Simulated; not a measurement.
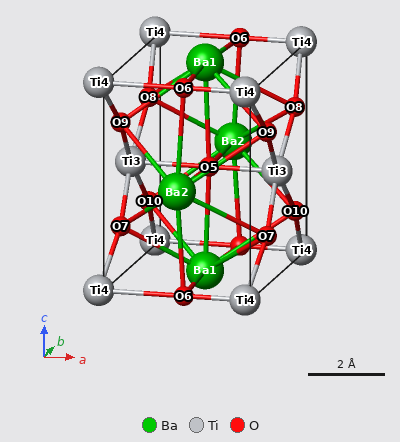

Fig. 1: The structure as given in the input (ball-and-stick view of the cell of the calculation, seen slightly off an axis; atoms are numbered from 1 in the order of the input). An atom can appear more than once, as a periodic image.

**Run report: BaTiO3, single-point calculation**

BaTiO3 (P4mm, 10 atoms in the cell), computed with DFT PBE+U, scalar-relativistic, plane waves, PAW, PAW set soft_1, Ueff = 4 eV on Ti d, no spin polarisation.

The structure derives from an entry of the Crystallography Open Database. Figures and captions count atoms from 1; the log counts them from 0 in places.

## Input
```yaml
crystal:
  lattice:
    - [-4.0288515463, 0.0, 0.0]
    - [0.0, 4.0288515463, 4.0288515463]
    - [0.0, 4.0288515463, -4.0288515463]
  atoms:
    - { symbol: Ba, position: [0.4993876914, 0.5, 0.0] }
    - { symbol: Ba, position: [0.4993876914, 0.0, 0.5] }
    - { symbol: Ti, position: [0.9903577513, 0.5, 0.5] }
    - { symbol: Ti, position: [0.9644446595, 0.0, 0.0] }
    - { symbol: O, position: [0.5274018071, 0.5, 0.5] }
    - { symbol: O, position: [0.5460682617, 0.0, 0.0] }
    - { symbol: O, position: [0.0180667291, 0.25, 0.25] }
    - { symbol: O, position: [0.0180667291, 0.75, 0.75] }
    - { symbol: O, position: [0.0180667291, 0.25, 0.75] }
    - { symbol: O, position: [0.0180667291, 0.75, 0.25] }
basis:
  ecutwfc: 520.0
kpoints:
  mp_grid: { grid: [8, 6, 6] }
hamiltonian:
  xc: pbe
  pseudopotentials: { kind: paw, paw: { folder: soft_1 } }
  hubbard: { sites: [{ species: Ti, l: d, u_eff: 4.0 }] }
scf:
  occupations: { method: gaussian, width: 0.05 }
output:
  forces: true
  stress: true
  eigenvalues: true
  write_density: true
  write_potential: true
  elf: true
  volumetric_format: npy
```

Run as:
```bash
dft run input.yaml --threads 4 --pin off --max-ram 8192MiB --backend cpu --events-out ev --progress --plain --runs-dir out
```

## The program's output
```
Ba: projections on atomic orbitals take those of the free atom [Kr 4d10] 5s2 5p6 6s2, of charge +0.00 (hamiltonian.pseudopotentials.projection_atoms); the dataset's partial waves leave at most 1.0e-5 of an orbital's norm unspanned inside its sphere
Ti: projections on atomic orbitals take those of the free atom [Ne] 3s2 3p6 3d2 4s2, of charge +0.00 (hamiltonian.pseudopotentials.projection_atoms); the dataset's partial waves leave at most 4.5e-7 of an orbital's norm unspanned inside its sphere
O: projections on atomic orbitals take those of the free atom [He] 2s2 2p4, of charge +0.00 (hamiltonian.pseudopotentials.projection_atoms); the dataset's partial waves leave at most 1.9e-8 of an orbital's norm unspanned inside its sphere
Engine: dft, x86_64-unknown-linux-gnu
Pseudopotentials: kind: paw
Pseudopotential: Ba, paw, valence charge 10, recommended cutoff 420 eV (normal), [file]
Pseudopotential: Ti, paw, valence charge 12, recommended cutoff 420 eV (normal), [file]
Pseudopotential: O, paw, valence charge 6, recommended cutoff 420 eV (normal), [file]
Functional definition: PBE
  parameter kappa = 0.804
  parameter beta = 0.06672455060314922
  exchange = pbe_x(kappa = kappa, mu = beta*pi^2/3)
  correlation = pbe_c(beta = beta)
Crystal: 10 atoms, lattice volume = 130.790 Å³
Basis set: ecut = 520 eV, 3531 PW (Γ), exchange–correlation on 60×90×90 points (8 copies of the dense FFT grid, shifted against one another)
Bands: 50, of which v1, the nominal top of the filled ones, is band 40 counted from 1 (39 counted from 0)
Symmetry: 8 space group operations
Space group: P4mm (ITA 99), of the structure as read, at distance tolerance 5.1e-5 Å
k-points: 50 of 288 (time reversal used)
Non-local potential: Ba, projectors of the file, l = 0: 3, l = 1: 2, l = 2: 2, l = 3: 2
Non-local potential: Ti, projectors of the file, l = 0: 3, l = 1: 2, l = 2: 3, l = 3: 1
Non-local potential: O, projectors of the file, l = 0: 2, l = 1: 2, l = 2: 1
PAW form: soft (Blöchl's): semilocal exchange-correlation on the pseudo side does not see the compensation charge
PAW one-centre angular grid: Ba, 194 points (default); XC on 64 Gauss nodes
PAW one-centre angular grid: Ti, 590 points (default); XC on 64 Gauss nodes
PAW one-centre angular grid: O, 110 points (default); XC on 64 Gauss nodes
Initial density: superposition of atomic densities (chi_scale 0.1, normalization cell, long waves of neutral atoms under a Hubbard term (reshape's long-wave potential 0.00 eV rms, cloud 2.81 Å wide))
Initial wavefunctions: pseudopotential atomic-orbital guess
Functional: x = pbe(κ = 0.804, μ = 0.2195149727645171), c = pbe(β = 0.06672455060314922)
SCF iter   1: F=—  HF=-20313.572193 eV  |F-HF|=—  |Δ(HF+E_count)|=         —  Δρ=5.85e-2  dr2=6.31e0  ethr=3.10e-3  ⟨swp⟩=8.2  Hψ=10617  notcnv=0
preconditioner: auto → Resta (q_TF=auto, 2.514 Å⁻¹)  ε∞=5.3  [insulator: Δε(μ)=3.373 eV  Ē_g=12.176 eV  σ=0.050 eV  W_gap=1.00  n_scr=38 (ndim 8)  ℏωp=25.2 eV  f_vac=0.000  D(μ)=0.00/eV (n_scr^D=0)  ε∞_Penn≈5.3]
SCF iter   2: F=—  HF=-20312.504002 eV  |F-HF|=—  |Δ(HF+E_count)|=    1.07e0  Δρ=3.00e-2  dr2=1.20e0  ethr=3.10e-3  ⟨swp⟩=3.3  Hψ=5537  notcnv=0  defer=146
SCF iter   3: F=—  HF=-20312.394933 eV  |F-HF|=—  |Δ(HF+E_count)|=   1.09e-1  Δρ=1.47e-2  dr2=3.45e-1  ethr=1.50e-3  ⟨swp⟩=2.4  Hψ=3912  notcnv=0  defer=147
SCF iter   4: F=—  HF=-20312.376324 eV  |F-HF|=—  |Δ(HF+E_count)|=   1.86e-2  Δρ=6.90e-3  dr2=5.82e-2  ethr=4.31e-4  ⟨swp⟩=2.6  Hψ=4514  notcnv=0  defer=139
SCF iter   5: F=—  HF=-20312.375886 eV  |F-HF|=—  |Δ(HF+E_count)|=   4.37e-4  Δρ=1.56e-3  dr2=2.96e-3  ethr=7.28e-5  ⟨swp⟩=2.2  Hψ=4390  notcnv=0  defer=130
SCF iter   6: F=—  HF=-20312.377339 eV  |F-HF|=—  |Δ(HF+E_count)|=   1.45e-3  Δρ=8.44e-4  dr2=8.92e-4  ethr=3.70e-6  ⟨swp⟩=2.1  Hψ=4329  notcnv=0  defer=130
SCF iter   7: F=—  HF=-20312.377340 eV  |F-HF|=—  |Δ(HF+E_count)|=   9.89e-7  Δρ=2.90e-4  dr2=1.14e-4  ethr=1.12e-6  ⟨swp⟩=2.0  Hψ=3815  notcnv=0  defer=130
SCF iter   8: F=—  HF=-20312.377348 eV  |F-HF|=—  |Δ(HF+E_count)|=   7.91e-6  Δρ=1.03e-4  dr2=1.15e-5  ethr=1.42e-7  ⟨swp⟩=2.0  Hψ=3753  notcnv=0  defer=130
SCF iter   9: F=—  HF=-20312.377348 eV  |F-HF|=—  |Δ(HF+E_count)|=   2.13e-7  Δρ=5.34e-5  dr2=3.32e-6  ethr=1.43e-8  ⟨swp⟩=2.0  Hψ=3884  notcnv=0  defer=130
SCF iter  10: F=—  HF=-20312.377348 eV  |F-HF|=—  |Δ(HF+E_count)|=   1.69e-7  Δρ=1.30e-5  dr2=2.56e-7  ethr=4.16e-9  ⟨swp⟩=2.0  Hψ=3828  notcnv=0  defer=130
SCF iter  11: F=-20312.377348 eV  HF=-20312.377348 eV  |F-HF|=6.84e-10  |Δ(HF+E_count)|=   8.00e-8  Δρ=6.41e-6  dr2=6.33e-8  ethr=1.25e-10  ⟨swp⟩=17.4  Hψ=18382  notcnv=0
SCF 1 converged in 11 iterations: F = -20312.377348 eV  dr2 = 6.33e-8
  greatest PAW one-centre occupation: 0.999 electrons in one spin orbital (limit 2), on the Ti atom at site 2 (counted from 0), in its partial waves of l = 0
```

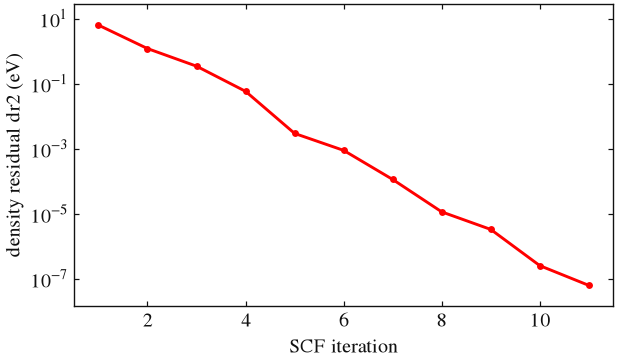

Fig. 2: Convergence of the self-consistent field: density residual dr2 against the SCF iteration. The residual falls at every step.

```
SCF converged after 11 iterations
Free energy (F): -20312.377348 eV
Harris-Foulkes:  -20312.377348 eV  (|F-HF|=6.84e-10)
Internal energy: -20312.377348 eV  (E = F + TS)
E sigma→0 (E₀):  -20312.377348 eV
Fermi energy:    11.497490 eV
--- Per-component energies (eV) ---
  E_band       = -308.087411
  E_kinetic    = 1893.572632
  E_local      = -4444.444293  (includes V_loc(G=0)·N_el)
  E_nonlocal   = 614.021509
  E_hartree    = 1705.795197
  E_xc         = -1065.997406
  E_vxc        = -1105.576489  (∫ρ·V_xc dr)
  E_hubbard    = 6.788353  (on-site DFT+U / exact-exchange correction)
  E_vhub       = 4.695417  (the Hubbard potential's part of the band-sum identity)
  E_paw        = -13445.216267  (= ΣΔE_a)
  E_vpaw       = -681.941826  (= ΣTr[D̂ρ^β])
  E_aug_tail   = 0.001201  (compensation charges beyond the density's cutoff)
  E_ewald      = -5576.898275
  E_smearing   = -0.000000  (= −TS)
  E_closure    = 0.000000  (closes the sum)
  Σ components = -20312.377348   (vs F -20312.377348, Δ=0.00e0)
--- Forces (eV/Å), atoms counted from 1 ---
  atom   1  Ba     0.09338770     0.00000000    -0.00000000
  atom   2  Ba     0.09338770     0.00000000     0.00000000
  atom   3  Ti    -0.08001909    -0.00000000     0.00000000
  atom   4  Ti    -3.25216137    -0.00000000    -0.00000000
  atom   5  O      0.15534951     0.00000000     0.00000000
  atom   6  O      3.01805882     0.00000000     0.00000000
  atom   7  O     -0.00700459     0.04520783     0.00000000
  atom   8  O     -0.00700459    -0.04520783     0.00000000
  atom   9  O     -0.00700459     0.00000000     0.04520783
  atom  10  O     -0.00700459     0.00000000    -0.04520783
  max |Σ_I F_I| component: 1.51e-5 eV/Å
--- Stress (GPa, compression-positive) ---
       10.510413       0.000000       0.000000
        0.000000       1.269331      -0.000000
        0.000000      -0.000000       1.269331
  P = ⅓ Tr σ = 4.3497 GPa (43.497 kbar)
--- Band table (eV; the first three rows and the last of 50) ---
  k-point 0: bands = ["-47.3936", "-47.0641", "-23.6133", "-23.5778", "-23.5778", "-23.5372", "-23.2522", "-23.2522", "-14.6244", "-14.4270", "-6.8091", "-6.4733", "-5.9671", "-5.8440", "-5.8440", "-5.7458", "0.1177", "0.1177", "0.1871", "0.1871", "0.2269", "0.5679", "5.8875", "6.5704", "6.6693", "7.5543", "7.5543", "7.7462", "7.8409", "7.8409", "8.2209", "8.5430", "8.5430", "9.1238", "9.1443", "9.1443", "9.6512", "9.8964", "9.8964", "10.2484", "12.6952", "13.0676", "13.0676", "14.1562", "14.2558", "14.2558", "14.3920", "14.4400", "14.9957", "15.1961"]
  k-point 1: bands = ["-47.3936", "-47.0642", "-23.6133", "-23.5776", "-23.5774", "-23.5372", "-23.2525", "-23.2523", "-14.6103", "-14.4393", "-6.8323", "-6.5135", "-5.9666", "-5.8366", "-5.8167", "-5.7514", "0.1197", "0.1831", "0.1876", "0.2487", "0.2561", "0.5451", "6.0001", "6.7036", "6.7488", "7.4830", "7.5879", "7.6446", "7.7681", "7.8072", "8.2028", "8.4837", "8.5032", "8.9932", "9.0543", "9.1494", "9.4380", "9.7656", "9.8540", "10.1677", "12.8836", "13.0514", "13.0871", "14.0584", "14.1547", "14.3486", "14.5129", "14.5314", "15.0808", "15.4495"]
  k-point 2: bands = ["-47.3937", "-47.0642", "-23.6132", "-23.5774", "-23.5768", "-23.5371", "-23.2533", "-23.2527", "-14.5725", "-14.4737", "-6.8803", "-6.5850", "-5.9385", "-5.8177", "-5.7970", "-5.7670", "0.1241", "0.1882", "0.3070", "0.3239", "0.3946", "0.4850", "6.2773", "6.9711", "7.0765", "7.1429", "7.5671", "7.5702", "7.7228", "7.7581", "7.9742", "8.3633", "8.4171", "8.6387", "8.9616", "9.0577", "9.1559", "9.5996", "9.7678", "9.9771", "13.0497", "13.2478", "13.3045", "13.7541", "13.9814", "14.1049", "14.6906", "15.2049", "15.2203", "16.1202"]
  k-point 49: bands = ["-47.3928", "-47.0634", "-23.6518", "-23.5779", "-23.5762", "-23.5762", "-23.2501", "-23.2501", "-14.4299", "-14.4299", "-6.4178", "-6.1101", "-6.1077", "-6.0236", "-5.8391", "-5.8391", "0.0303", "0.1410", "0.1913", "0.1913", "0.5038", "0.5510", "5.8015", "5.9336", "6.1804", "6.1804", "6.4038", "6.5494", "7.3174", "7.3174", "7.8756", "7.9205", "8.4093", "8.4093", "9.3694", "9.3845", "9.4271", "9.4271", "9.9803", "9.9803", "14.0134", "14.1745", "14.1745", "14.2526", "14.5994", "14.5994", "14.9363", "15.0069", "17.5548", "17.6063"]
Occupation matrices written to [file]
```

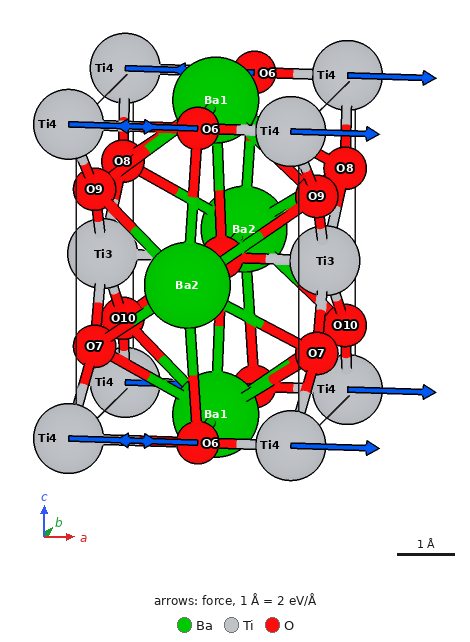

Fig. 3: Forces on the atoms as blue arrows (ball-and-stick view of the cell of the calculation, seen slightly off an axis; atoms are numbered from 1 in the order of the input); the smallest are left out. The largest act on Ti4 (3.25 eV/Å); O6 (3.02 eV/Å). The geometry is not a stationary point of this energy.

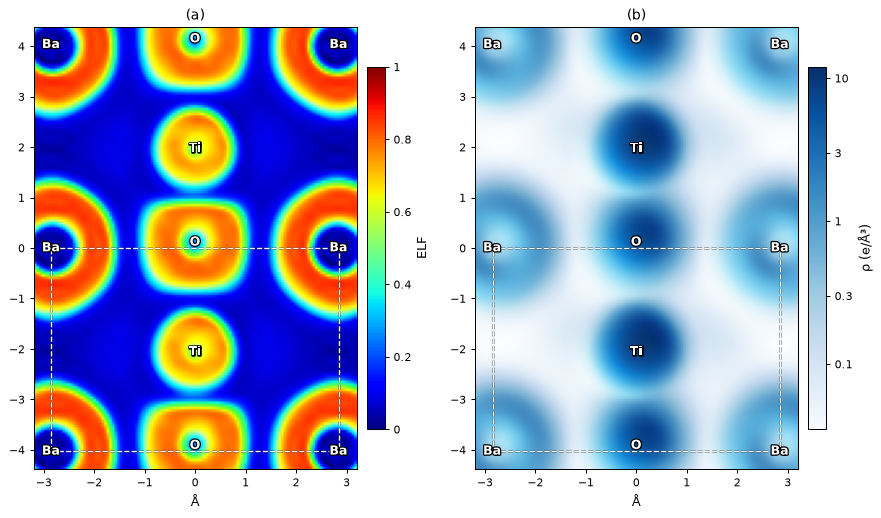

Fig. 4: (a) ELF; (b) valence electron density on the (100) plane of the conventional cell. Atoms in the plane: Ba, Ti and O. Ti–O (1.87 Å): the density is about 0.91 e/Å³ at the midpoint; the ELF is about 0.25 at the midpoint. Ba–O (2.85 Å): ρ at the midpoint is about 0.19 e/Å³; the ELF is about 0.10 at the midpoint (a contact without a shared pair). Away from the nuclei the density in this plane falls to 0.03 e/Å³ at its lowest. The strong features right at Ba and Ti lie inside the PAW spheres (semicore, d or f shells) and say nothing about bonding. Core electrons are frozen (PAW), so the fields are smoothed inside the atomic spheres.

## Summary

```csv
quantity,value
outcome,converged
space group (tolerance 0.01 Å),P4mm (99)
electrons treated,80
free energy,−20312.3773 eV
Fermi energy,11.497 eV
gap on the k-point mesh,2.40 eV
pressure,4.35 GPa
largest force (length of the vector),3.252 eV/Å
hardware,"4 threads of AMD EPYC (Zen 5), 16 GiB of memory available, shared host"
wall time,5.7 s (CPU time 22 s)
peak memory,0.95 GiB
```
